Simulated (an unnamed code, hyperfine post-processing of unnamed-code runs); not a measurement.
In doubt: warnings of the run leave room for a lower electronic state (unnamed code), so energies may not be the lowest and differences between runs may mislead.

# LiCoPO4: isotropic lines and sites in a paramagnetic 7Li spectrum

Calculated values: DFT, PBEsol+U, plane-wave PAW, default files (PAW set soft_2), collinear spin, scalar-relativistic (unnamed code), contact and point-dipole shifts scaled to 320 K with Θ = -70 K (measured); spin-only moments, above the ordering temperature.

```
CELL_PARAMETERS angstrom
10.21550 0.00000 0.00000
0.00000 5.91630 0.00000
0.00000 0.00000 4.70250
ATOMIC_POSITIONS crystal
Co 0.77740 0.75000 0.48250
Co 0.72260 0.25000 0.98250
Co 0.27740 0.75000 0.01750
Co 0.22260 0.25000 0.51750
P 0.59448 0.75000 0.92411
P 0.90552 0.25000 0.42411
P 0.09448 0.75000 0.57589
P 0.40552 0.25000 0.07589
O 0.33051 0.45619 0.21062
O 0.16949 0.54381 0.71062
O 0.83051 0.04381 0.28938
O 0.66949 0.95619 0.78938
O 0.66949 0.54381 0.78938
O 0.83051 0.45619 0.28938
O 0.16949 0.95619 0.71062
O 0.33051 0.04381 0.21062
O 0.95583 0.75000 0.70708
O 0.54417 0.25000 0.20708
O 0.45583 0.75000 0.79292
O 0.04417 0.25000 0.29292
O 0.59475 0.75000 0.24928
O 0.90525 0.25000 0.74928
O 0.09475 0.75000 0.25072
O 0.40525 0.25000 0.75072
Li 0.00000 0.50000 0.00000
Li 0.50000 0.50000 0.50000
Li 0.50000 0.00000 0.50000
Li 0.00000 0.00000 0.00000
```

7Li MAS at 4.7 T (77.8 MHz), 20 kHz, 320 K; contact and dipolar shift alone, no orbital or quadrupolar part; lines under 1.5 % of the strongest are left out. NMR lines, with heights relative to the strongest:

```tsv
position (ppm)	intensity
-762.9	1.7
-505.8	12
-248.6	85
8.5	100
265.6	37
522.8	28
779.9	5.3
```

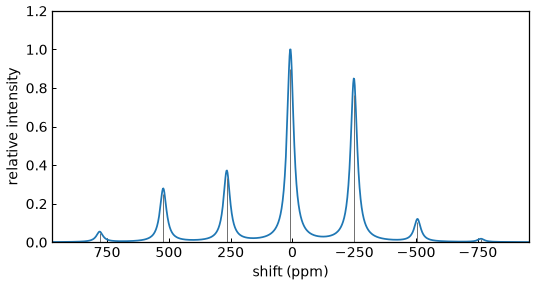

The NMR spectrum, broadened with Lorentzians of width 32 ppm; bars mark the lines.

**Question.** Which lines are isotropic ones rather than spinning sidebands, and which Li atoms give them?

Sidebands are spaced by 257 ppm (the spinning rate over the resonance of 77.8 MHz). An isotropic line need not be the tallest: it is the area-weighted centre of its own family of sidebands, and the one that stays put when the rate is changed. Isotropic shifts: 8 ppm for atom 25 and the 3 atoms equivalent to it (6 Co through links of 93 to 96° (4) and 112 to 121° (4)), reduced anisotropy 671 ppm.

Measured cost of this study's runs, whether or not they are used above (unnamed code, SCF and fields at the nuclei, PBEsol+U, spin-polarised, LiCoPO4, 28 atoms, k-mesh 3×4×5, cutoff 420 eV): 4 runs, 46 s to 2.2 min each, on 8 threads of Intel Xeon at 2.80GHz (Skylake/Cascade Lake), shared host.

[Logs are printed without paths, hosts, clocks, repeated set-up lines and the standing remarks that a program may print on its own settings, such as how far it seeks lower states.]

[Hosts, paths, dates, database ids (printed as entryN), source tags and the programs' standing remarks are cut or masked in the printed files.]
